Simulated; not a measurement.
# Al: vibrational heat capacity

Aluminum (Al, space group Fm3̄m, No. 225), a = 3.982 Å. The phonons behind the curve were computed with LDA by density-functional perturbation theory on 4 × 4 × 4 wavevectors (a plane-wave cutoff of 420 eV and 24 × 24 × 24 k-points), at the computed lattice constants.

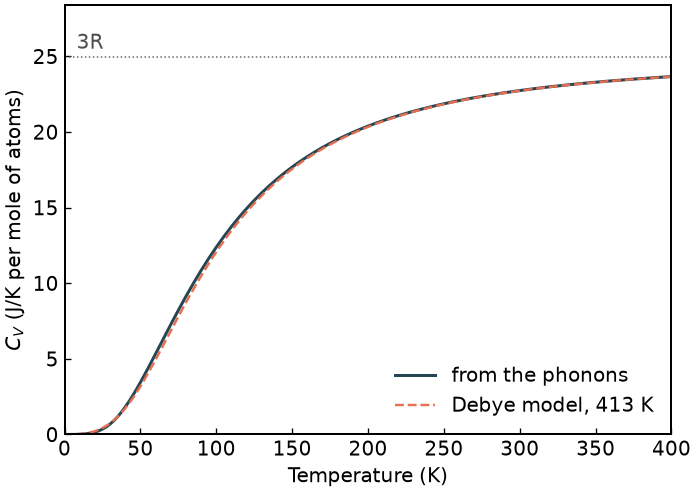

At 300 K the heat capacity is 22.7 J/K per mole of atoms, 91 % of the classical 3R = 24.9. Half of 3R is reached at 101 K and 90 % at 280 K. The highest phonon frequency is 329 cm⁻¹, which corresponds to 473 K: far below that temperature the stiffest modes are hardly excited. The dashed line is a Debye model with 413 K, taken from the second moment of the spectrum. It departs most near 72 K, where it is 0.4 J/K lower than the sum over the computed modes. The calculation is harmonic and at constant volume, so a measured heat capacity at constant pressure lies somewhat higher at high temperature.

The run (DFPT phonons, LDA, Al, 1 atom, k-mesh 24×24×24, cutoff 420 eV, q-mesh 4×4×4) took 67 s on 4 threads of Arm Neoverse V2, shared host.
